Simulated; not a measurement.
## Single-point calculation of CH$_{4}$BO (charge −1)

The run: single-point calculation of CH$_{4}$BO, charge −1. Method and program: RKS wB97M-V/def2-TZVPPD.

The geometry comes from this level: PBE0-D4/def2-TZVPD.

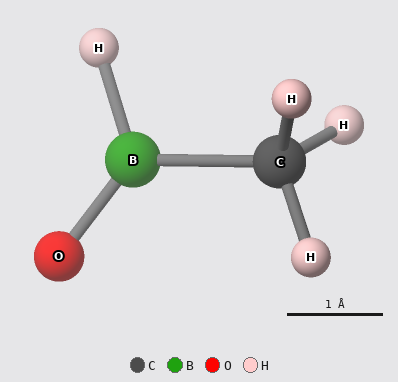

The structure (ball-and-stick view, seen at a tilt). Bond lengths as drawn: B–C 1.63 Å, B–H 1.27 Å, B–O 1.28 Å and C–H 1.10 Å.

**Input**
```yaml
crystal:
  periodic: [false, false, false]
  atoms:
    - {symbol: C, position_ang: [-0.562650, 0.377979, -0.175143]}
    - {symbol: B, position_ang: [0.769684, -0.493609, 0.169779]}
    - {symbol: O, position_ang: [1.723863, -0.763691, -0.646948]}
    - {symbol: H, position_ang: [-1.473648, -0.214455, -0.000910]}
    - {symbol: H, position_ang: [-0.572092, 0.730870, -1.214235]}
    - {symbol: H, position_ang: [-0.642000, 1.251542, 0.489556]}
    - {symbol: H, position_ang: [0.756842, -0.888636, 1.377901]}
basis:
  gaussian: {orbitals: "def2-TZVPPD.json"}
total_charge: -1
hamiltonian: {xc: {name: wB97M-V}}
```

Machine: 2 threads of Arm Neoverse V2, 95 GiB of memory available, shared host.

Command:
```bash
dft run in.yaml --threads 2 --pin off --events-out ev --progress --plain --max-ram 4352MiB
```

**The program's output**
```
Functional definition: wB97M-V
  name "wB97M-V"
  cite "Mardirossian & Head-Gordon, J. Chem. Phys. 144, 214110 (2016) doi:10.1063/1.4952647"
  cite "Becke, J. Chem. Phys. 107, 8554 (1997) doi:10.1063/1.475007"
  cite "Vydrov & Van Voorhis, J. Chem. Phys. 133, 244103 (2010) doi:10.1063/1.3521275"
  # Of w^i u^j: cxij and so on, Table III.
  parameter omega = 0.3/bohr
  parameter cx = 0.15
  parameter cx01 = 1.007
  parameter cx10 = 0.259
  parameter css00 = 0.443
  parameter css04 = -1.437
  parameter css10 = -4.535
  parameter css20 = -3.390
  parameter css43 = 4.278
  parameter cos00 = 1.000
  parameter cos10 = 1.358
  parameter cos20 = 2.924
  parameter cos21 = -8.812
  parameter cos60 = -1.390
  parameter cos61 = 9.142
  parameter b = 6.0
  parameter c = 0.01
  gx(w, u) = 1 - cx + cx01*u + cx10*w
  gss(w, u) = css00 + css04*u^4 + css10*w + css20*w^2 + css43*w^4*u^3
  gos(w, u) = cos00 + cos10*w + (cos20 + cos21*u)*w^2 + (cos60 + cos61*u)*w^6
  exchange = spin_sum(e_x_unif_sr(omega)*gx(b97_w, b97_u_x)) + cx*exact_x_sr(omega) + exact_x_lr(omega)
  correlation = spin_sum(e_c_pw_mod_same_spin*gss(b97_w, b97_u_same))
      + integral(e_c_pw_mod_opposite_spin*gos(b97_w_opposite, b97_u_opposite)) + vv10(b, c)
759 factors; their error is unknown
264 factors; integrals over basis functions are off by at most 2.3e-5 eV
mean field evaluation 1: about -3825.2275 eV, gradient 3.0e1 eV
mean field evaluation 2: about -3824.7787 eV, gradient 3.9e1 eV
mean field evaluation 4: about -3827.2503 eV, gradient 1.9e0 eV
mean field evaluation 8: about -3827.2648 eV, gradient 8.4e-2 eV
mean field evaluation 16: about -3827.2539 eV, gradient 5.2e-5 eV
mean field -3827.25388990 eV, -140.6489862480 hartree, gradient 5.2e-5 eV, S^2 0.000000; 0 other end points of the search recorded, 0 dependent functions left out
reference -3827.25395392 eV, -140.6489886007 hartree; 12, 12 occupied and 170, 170 virtual orbitals, 759 factors
Total energy: -3827.25395392 eV, -140.6489886007 hartree
```

**Results in brief**

```csv
quantity,value
outcome,converged
total energy,−3827.2540 eV
SCF solution under orbital rotations,stable
wall time,6.5 s (CPU time 13 s)
peak memory,0.38 GiB
```
